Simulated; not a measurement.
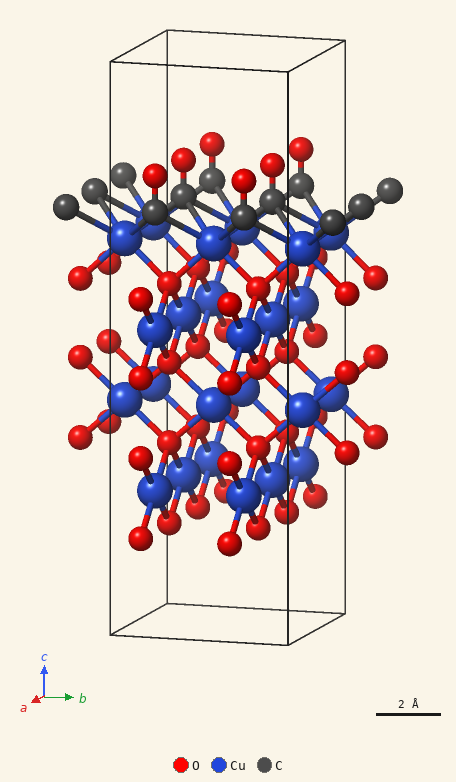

The structure (ball-and-stick view of the 2 × 2 repeat of the cell, with the vacuum cut short, seen slightly off an axis; bonded neighbours outside the cell are drawn too). An atom can appear more than once, as a periodic image.

# Single-point calculation of Cu4CO5

The run: single-point calculation of Cu4CO5 (slab, 10 atoms in the cell). Method and program: DFT, revPBE, plane waves, PAW, no spin polarisation.

The structure derives from an entry of the Crystallography Open Database. Figures and captions count atoms from 1; the log counts them from 0 in places.

Input file:
```yaml
crystal:
  lattice:
    - [2.948696676, 0.0, 0.0]
    - [0.0129800027, 2.9486681073, 0.0]
    - [0.0, 0.0, 29.1648310875]
  atoms:
    - { symbol: O, position: [0.5057974905, 0.5057743899, 0.2914469134] }
    - { symbol: Cu, position: [0.0057978908, 0.5057978908, 0.3356039671] }
    - { symbol: O, position: [0.5057982911, 0.5058213917, 0.3797610208] }
    - { symbol: Cu, position: [0.505821792, 0.005821792, 0.4239180745] }
    - { symbol: O, position: [0.5058430067, 0.5058232674, 0.4679302597] }
    - { symbol: Cu, position: [0.0058440634, 0.5058333749, 0.5119465993] }
    - { symbol: O, position: [0.5058452309, 0.5058441562, 0.5545358975] }
    - { symbol: Cu, position: [0.5058511678, 0.0058434362, 0.601265175] }
    - { symbol: C, position: [1.0058449995, 0.5058481, 0.6414798013] }
    - { symbol: O, position: [1.005848271, 0.5058481455, 0.6814392118] }
  symmetry: { detect: false }
kpoints:
  mp_grid: { grid: [10, 10, 1] }
hamiltonian:
  xc: revpbe
scf:
  occupations: { method: gaussian, width: 0.1 }
output:
  forces: true
  eigenvalues: true
efield:
  axis: 3
  dipole_correction: true
  ramp_width: 0.04
```

Hardware: 2 threads of Arm Neoverse V2, 24 GiB of memory available, shared host.

Launched with:
```bash
dft run input.yaml --threads 2 --pin off --max-ram 5120MiB --backend cpu --events-out ev --progress --plain --runs-dir out
```

The program's output:
```
Engine: dft, aarch64-unknown-linux-gnu
Pseudopotentials: kind: paw
Pseudopotential: O, paw, valence charge 6, recommended cutoff 420 eV (normal), O.paw
Pseudopotential: Cu, paw, valence charge 19, recommended cutoff 420 eV (normal), Cu.paw
Pseudopotential: C, paw, valence charge 4, recommended cutoff 420 eV (normal), C.paw
Functional definition: revPBE
  parameter kappa = 1.245
  parameter beta = 0.06672455060314922
  exchange = pbe_x(kappa = kappa, mu = beta*pi^2/3)
  correlation = pbe_c(beta = beta)
Crystal: 10 atoms, lattice volume = 253.580 Å³
Basis set: ecut = 420 eV, 4837 PW (Γ), exchange–correlation on 40×40×400 points (8 copies of the dense FFT grid, shifted against one another)
Bands: 66, of which v1, the nominal top of the filled ones, is band 55 counted from 1 (54 counted from 0)
Symmetry: 1 space group operations
k-points: 52 of 100 (time reversal used)
Non-local potential: O, projectors of the file, l = 0: 2, l = 1: 2, l = 2: 1
Non-local potential: Cu, projectors of the file, l = 0: 3, l = 1: 2, l = 2: 3, l = 3: 1
Non-local potential: C, projectors of the file, l = 0: 2, l = 1: 2, l = 2: 1
PAW form: soft (Blöchl's): semilocal exchange-correlation on the pseudo side does not see the compensation charge
PAW frozen core: O, regenerated for the run's functional, and the local potential with it (the file was generated under x = pbe(κ = 0.804, μ = 0.2195149727645171), c = pbe(β = 0.06672455060314922))
PAW frozen core: Cu, regenerated for the run's functional, and the local potential with it (the file was generated under x = pbe(κ = 0.804, μ = 0.2195149727645171), c = pbe(β = 0.06672455060314922))
PAW frozen core: C, regenerated for the run's functional, and the local potential with it (the file was generated under x = pbe(κ = 0.804, μ = 0.2195149727645171), c = pbe(β = 0.06672455060314922))
PAW one-centre angular grid: O, 110 points (default); XC on 64 Gauss nodes
PAW one-centre angular grid: Cu, 590 points (default); XC on 64 Gauss nodes
PAW one-centre angular grid: C, 110 points (default); XC on 64 Gauss nodes
Initial density: superposition of atomic densities (neutral atoms: chi_scale 0, normalization atom), corrected by the library's trained network
Initial wavefunctions: pseudopotential atomic-orbital guess
Functional: x = revpbe(κ = 1.245, μ = 0.2195149727645171), c = pbe(β = 0.06672455060314922)
SCF iter   1: F=—  HF=-29601.831914 eV  |F-HF|=—  |Δ(HF+E_count)|=         —  Δρ=1.14e-2  dr2=1.22e0  ethr=1.77e-3  p=0.081 e·Å  D=5.79e-2 V/Å  ΔV_dip=-1.69 eV  dr2_dipole=3.82e-1  V_vac-E_F(+/−)=6.78/8.47 eV  ⟨swp⟩=7.7  Hψ=14690  notcnv=0  defer=53
efield: sawtooth ramp at fractional position 0.9664 (placed from the atoms, in the widest stretch of the axis that holds none; the zero of the levels goes with the place), width 0.0400; the density the first Hamiltonian is built on has a dipole p = 0.081 e·Å; the dipole correction subtracts the counter field D = 5.79e-2 V/Å, which shifts the + side's vacuum level by -1.69 eV against the − side's; the planar-averaged density in the ramp window peaks in size at 1.5e-5 e/Å³
preconditioner: auto → LDOS  [metal: Δε(μ)=0.002 eV  Ē_g=10.289 eV  σ=0.100 eV  W_gap=0.01  n_scr=58 (ndim 8)  ℏωp=20.6 eV  f_vac=0.551  D(μ)=6.18/eV (n_scr^D=18)  β→1.0]
SCF iter   2: F=—  HF=-29601.856330 eV  |F-HF|=—  |Δ(HF+E_count)|=   2.44e-2  Δρ=1.83e-2  dr2=8.52e-1  ethr=1.11e-3  p=0.135 e·Å  D=9.60e-2 V/Å  ΔV_dip=-2.80 eV  dr2_dipole=7.91e-3  V_vac-E_F(+/−)=5.60/8.40 eV  ⟨swp⟩=2.4  Hψ=5062  notcnv=0  defer=178
SCF iter   3: F=—  HF=-29601.786473 eV  |F-HF|=—  |Δ(HF+E_count)|=   6.99e-2  Δρ=5.09e-3  dr2=5.26e-2  ethr=7.74e-4  p=0.122 e·Å  D=8.73e-2 V/Å  ΔV_dip=-2.55 eV  dr2_dipole=1.00e-4  V_vac-E_F(+/−)=5.87/8.41 eV  ⟨swp⟩=2.0  Hψ=4482  notcnv=0  defer=178
SCF iter   4: F=—  HF=-29601.789563 eV  |F-HF|=—  |Δ(HF+E_count)|=   3.09e-3  Δρ=3.17e-3  dr2=2.81e-2  ethr=4.78e-5  p=0.119 e·Å  D=8.51e-2 V/Å  ΔV_dip=-2.48 eV  dr2_dipole=1.40e-3  V_vac-E_F(+/−)=5.92/8.40 eV  ⟨swp⟩=2.3  Hψ=5448  notcnv=0  defer=183
SCF iter   5: F=—  HF=-29601.786990 eV  |F-HF|=—  |Δ(HF+E_count)|=   2.57e-3  Δρ=1.25e-3  dr2=7.19e-3  ethr=2.56e-5  p=0.120 e·Å  D=8.53e-2 V/Å  ΔV_dip=-2.49 eV  dr2_dipole=1.06e-3  V_vac-E_F(+/−)=5.89/8.38 eV  ⟨swp⟩=1.4  Hψ=3442  notcnv=0  defer=183
SCF iter   6: F=—  HF=-29601.787898 eV  |F-HF|=—  |Δ(HF+E_count)|=   9.08e-4  Δρ=1.70e-3  dr2=9.12e-3  ethr=6.54e-6  p=0.119 e·Å  D=8.46e-2 V/Å  ΔV_dip=-2.47 eV  dr2_dipole=1.04e-3  V_vac-E_F(+/−)=5.90/8.37 eV  ⟨swp⟩=2.0  Hψ=4192  notcnv=0  defer=183
SCF iter   7: F=—  HF=-29601.787420 eV  |F-HF|=—  |Δ(HF+E_count)|=   4.78e-4  Δρ=4.11e-4  dr2=3.82e-4  ethr=6.54e-6  p=0.118 e·Å  D=8.45e-2 V/Å  ΔV_dip=-2.46 eV  dr2_dipole=1.90e-5  V_vac-E_F(+/−)=5.90/8.36 eV  ⟨swp⟩=2.0  Hψ=4185  notcnv=0  defer=183
SCF iter   8: F=—  HF=-29601.787452 eV  |F-HF|=—  |Δ(HF+E_count)|=   3.19e-5  Δρ=7.77e-5  dr2=2.53e-5  ethr=3.47e-7  p=0.118 e·Å  D=8.40e-2 V/Å  ΔV_dip=-2.45 eV  dr2_dipole=9.23e-6  V_vac-E_F(+/−)=5.91/8.36 eV  ⟨swp⟩=2.1  Hψ=4949  notcnv=0  defer=183
SCF iter   9: F=—  HF=-29601.786803 eV  |F-HF|=—  |Δ(HF+E_count)|=   6.49e-4  Δρ=5.92e-5  dr2=8.22e-6  ethr=2.30e-8  p=0.118 e·Å  D=8.41e-2 V/Å  ΔV_dip=-2.45 eV  dr2_dipole=4.75e-7  V_vac-E_F(+/−)=5.91/8.36 eV  ⟨swp⟩=2.1  Hψ=5812  notcnv=0  defer=183
SCF iter  10: F=—  HF=-29601.786804 eV  |F-HF|=—  |Δ(HF+E_count)|=   1.04e-6  Δρ=2.03e-5  dr2=7.41e-7  ethr=7.48e-9  p=0.118 e·Å  D=8.41e-2 V/Å  ΔV_dip=-2.45 eV  dr2_dipole=1.94e-9  V_vac-E_F(+/−)=5.91/8.36 eV  ⟨swp⟩=1.3  Hψ=3302  notcnv=0  defer=183
SCF iter  11: F=—  HF=-29601.786806 eV  |F-HF|=—  |Δ(HF+E_count)|=   1.87e-6  Δρ=9.64e-6  dr2=2.31e-7  ethr=6.74e-10  p=0.118 e·Å  D=8.41e-2 V/Å  ΔV_dip=-2.45 eV  dr2_dipole=2.89e-8  V_vac-E_F(+/−)=5.91/8.36 eV  ⟨swp⟩=2.0  Hψ=5020  notcnv=0  defer=183
iter 12 met the thresholds in force, and the SCF goes on: an eigenvalue changes by 12.65 meV, over its tolerance of 10.00 meV (output.eigenvalues, Limitations)
SCF iter  12: F=-29601.786806 eV  HF=-29601.786806 eV  |F-HF|=1.56e-7  |Δ(HF+E_count)|=   1.48e-7  Δρ=4.38e-6  dr2=4.27e-8  ethr=9.09e-11  p=0.118 e·Å  D=8.41e-2 V/Å  ΔV_dip=-2.45 eV  dr2_dipole=4.36e-10  V_vac-E_F(+/−)=5.91/8.36 eV  ⟨swp⟩=14.6  Hψ=14920  notcnv=0
SCF iter  13: F=-29601.786806 eV  HF=-29601.786806 eV  |F-HF|=4.05e-8  |Δ(HF+E_count)|=   1.41e-7  Δρ=1.89e-6  dr2=1.49e-8  ethr=3.88e-11  p=0.118 e·Å  D=8.41e-2 V/Å  ΔV_dip=-2.45 eV  dr2_dipole=2.51e-9  V_vac-E_F(+/−)=5.91/8.36 eV  ⟨swp⟩=5.4  Hψ=10954  notcnv=0
SCF 1 converged in 13 iterations: F = -29601.786806 eV  dr2 = 1.49e-8
  greatest PAW one-centre occupation: 1.000 electrons in one spin orbital (limit 2), on the Cu atom at site 7 (counted from 0), in its partial waves of l = 0
```

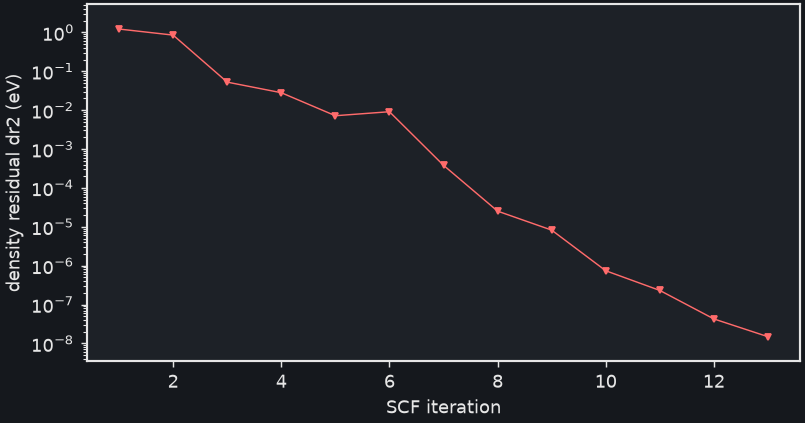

Convergence of the self-consistent field: density residual dr2 against the SCF iteration. The residual falls almost steadily, with no more than small rises.

```
SCF converged after 13 iterations
an eigenvalue changed by more than its tolerance at an iteration that met the thresholds in force, so the SCF went on 1 time: the last check found none over its tolerance
Free energy (F): -29601.786806 eV
Harris-Foulkes:  -29601.786806 eV  (|F-HF|=4.05e-8)
Internal energy: -29601.756340 eV  (E = F + TS)
E sigma→0 (E₀):  -29601.771573 eV
Entropy (-TS):   -0.030467 eV (-3.047 meV/atom)
Fermi energy:    0.054098 eV
Dipole field:    D = 0.084040 V/Å  (p = 0.117771 e·Å, saw-weighted, corrected)
Work function:   Φ+ = 5.9117 eV   Φ− = 8.3627 eV
Levels:          The Fermi level and band energies are counted from a zero that moves with the ramp; work functions are not
--- Per-component energies (eV) ---
  E_band       = -3011.070898
  E_kinetic    = 2134.438815
  E_local      = -246406.752588  (includes V_loc(G=0)·N_el)
  E_nonlocal   = 1823.895648
  E_hartree    = 121191.271873
  E_xc         = -764.809537
  E_vxc        = -976.398178  (∫ρ·V_xc dr)
  E_paw        = -7552.425830  (= ΣΔE_a)
  E_vpaw       = -1971.533815  (= ΣTr[D̂ρ^β])
  E_aug_tail   = 0.013472  (compensation charges beyond the density's cutoff)
  E_efield     = 0.004949  (sawtooth field / dipole correction)
  E_vefield    = 2.730994  (∫n·V_field dr)
  E_ewald      = 99972.815707
  E_core_change = -0.208848  (= ΣΔE_core)
  E_smearing   = -0.030467  (= −TS)
  E_closure    = -0.000000  (closes the sum)
  Σ components = -29601.786806   (vs F -29601.786806, Δ=0.00e0)
--- Forces (eV/Å), atoms counted from 1 ---
  atom   1  O     -0.00000283     0.00007371     1.99709242
  atom   2  Cu     0.00001179    -0.00001948    -1.99368841
  atom   3  O      0.00002249    -0.00006404    -0.17665361
  atom   4  Cu    -0.00002551     0.00002866    -0.07051672
  atom   5  O      0.00001333    -0.00001757    -0.01334728
  atom   6  Cu    -0.00000758     0.00000884     0.00104910
  atom   7  O     -0.00001075    -0.00002483     0.00170323
  atom   8  Cu     0.00003422    -0.00001219     0.08160012
  atom   9  C     -0.00002712     0.00004127    -0.16031128
  atom  10  O     -0.00000377    -0.00000835     0.33305718
  max |Σ_I F_I| component: 1.53e-5 eV/Å
--- Band table (eV; the first three rows and the last of 52) ---
  k-point 0: bands = ["-112.9705", "-112.8117", "-112.7385", "-112.2802", "-70.4869", "-70.4488", "-70.2792", "-70.2495", "-70.1812", "-70.1324", "-69.8477", "-69.8400", "-69.8327", "-69.6417", "-69.6055", "-69.5813", "-23.6758", "-19.5924", "-19.0517", "-18.4980", "-16.8323", "-10.0765", "-7.5647", "-6.9363", "-5.6524", "-5.5626", "-5.5396", "-5.3663", "-5.3261", "-5.1170", "-4.0943", "-4.0401", "-3.6318", "-3.5147", "-3.4824", "-3.2090", "-3.0814", "-3.0363", "-2.7161", "-2.4408", "-2.4401", "-2.3021", "-2.2914", "-2.2756", "-2.2324", "-2.0274", "-2.0141", "-1.9882", "-1.9729", "-1.6655", "-1.5490", "-1.3797", "-0.4404", "-0.0646", "0.5584", "0.5994", "0.9512", "2.1928", "3.4290", "3.5767", "3.6159", "4.7682", "5.5054", "6.3906", "6.5990", "6.9383"]
  k-point 1: bands = ["-112.9704", "-112.8117", "-112.7384", "-112.2801", "-70.4868", "-70.4488", "-70.2791", "-70.2494", "-70.1823", "-70.1323", "-69.8477", "-69.8408", "-69.8336", "-69.6416", "-69.6065", "-69.5812", "-23.6554", "-19.5438", "-19.0246", "-18.4688", "-16.8053", "-10.0021", "-7.5036", "-6.9019", "-5.8787", "-5.6545", "-5.5229", "-5.3546", "-5.2265", "-5.1076", "-4.2607", "-4.1838", "-3.9774", "-3.5023", "-3.3467", "-3.0950", "-2.9989", "-2.9661", "-2.7657", "-2.5780", "-2.3423", "-2.3213", "-2.2955", "-2.2277", "-2.2165", "-2.0898", "-2.0392", "-1.9340", "-1.9259", "-1.6773", "-1.5629", "-1.3408", "-0.6042", "-0.2178", "0.4237", "0.5879", "0.9554", "2.4942", "3.0788", "3.6323", "3.7031", "4.9959", "5.6715", "6.6360", "6.7043", "7.2052"]
  k-point 2: bands = ["-112.9703", "-112.8116", "-112.7383", "-112.2800", "-70.4867", "-70.4486", "-70.2790", "-70.2493", "-70.1850", "-70.1320", "-69.8475", "-69.8429", "-69.8358", "-69.6414", "-69.6091", "-69.5810", "-23.6014", "-19.4136", "-18.9535", "-18.3896", "-16.7333", "-9.7958", "-7.3626", "-6.8693", "-6.1787", "-5.8573", "-5.4793", "-5.3257", "-5.1649", "-5.0805", "-5.0794", "-4.6129", "-3.9049", "-3.4785", "-3.2541", "-2.9969", "-2.8990", "-2.8285", "-2.8000", "-2.7478", "-2.3786", "-2.3521", "-2.3067", "-2.2122", "-2.1156", "-2.1115", "-1.9994", "-1.9533", "-1.7744", "-1.7040", "-1.6212", "-1.3166", "-0.8137", "-0.5020", "0.1254", "0.6574", "0.9693", "2.0033", "3.2060", "3.7836", "4.2806", "5.4412", "6.1470", "6.6933", "7.2077", "7.8693"]
  k-point 51: bands = ["-112.9695", "-112.8108", "-112.7375", "-112.2792", "-70.4968", "-70.4470", "-70.2896", "-70.2476", "-70.1915", "-70.1305", "-69.8560", "-69.8478", "-69.8408", "-69.6503", "-69.6149", "-69.5796", "-23.2611", "-18.6181", "-18.3781", "-17.9748", "-16.2831", "-8.6027", "-7.2011", "-7.1867", "-6.3651", "-6.2565", "-5.9144", "-5.5319", "-5.4648", "-5.2814", "-5.2322", "-4.9229", "-4.6324", "-4.1303", "-3.3454", "-3.0597", "-3.0557", "-2.9360", "-2.8198", "-2.5559", "-2.4586", "-2.3881", "-2.3690", "-2.2794", "-2.2252", "-2.1169", "-2.0693", "-1.7659", "-1.3594", "-1.3107", "-1.1521", "-1.1238", "-1.0881", "-0.8111", "-0.7295", "-0.0673", "0.4951", "0.9060", "2.1135", "2.8740", "4.4186", "4.4484", "6.1941", "8.2956", "10.1686", "10.3897"]
```

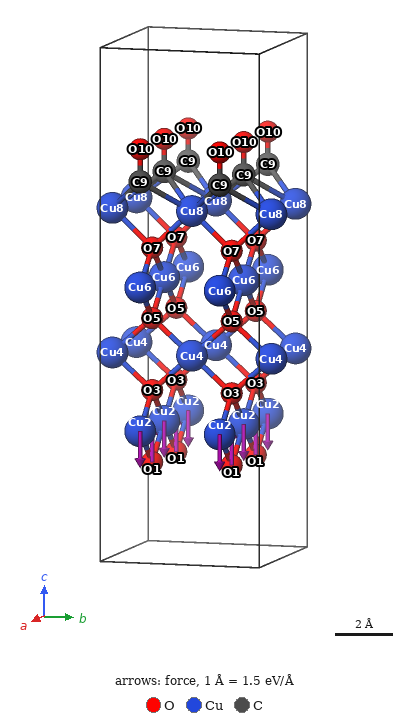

Forces on the atoms as pink arrows (ball-and-stick view of the 2 × 2 repeat of the cell, with the vacuum cut short, seen slightly off an axis; atoms are numbered from 1 in the order of the input); the smallest are left out. The largest act on O1 (2.00 eV/Å); Cu2 (1.99 eV/Å). The geometry is not a stationary point of this energy.

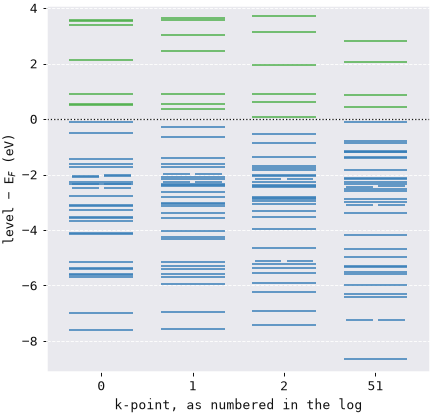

Kohn–Sham levels near the Fermi level (dotted) at the few k-points that the log prints; levels within 0.02 eV of each other stand side by side. The system is metallic on the full mesh.

Results in brief:

```tsv
quantity	value
outcome	converged
electrons treated	110
free energy	−29601.7868 eV
Fermi energy	0.054 eV
gap on the k-point mesh	none (metallic)
largest force (length of the vector)	1.997 eV/Å
wall time	45 s (CPU time 89 s)
peak memory	0.85 GiB
```

Notes:

Settings chosen away from the usual ones: hamiltonian.xc set to revpbe (from pbe); crystal.symmetry set to {"detect": false}; basis.ecutwfc removed. The run has no spin polarisation, so a magnetic state may lie lower.
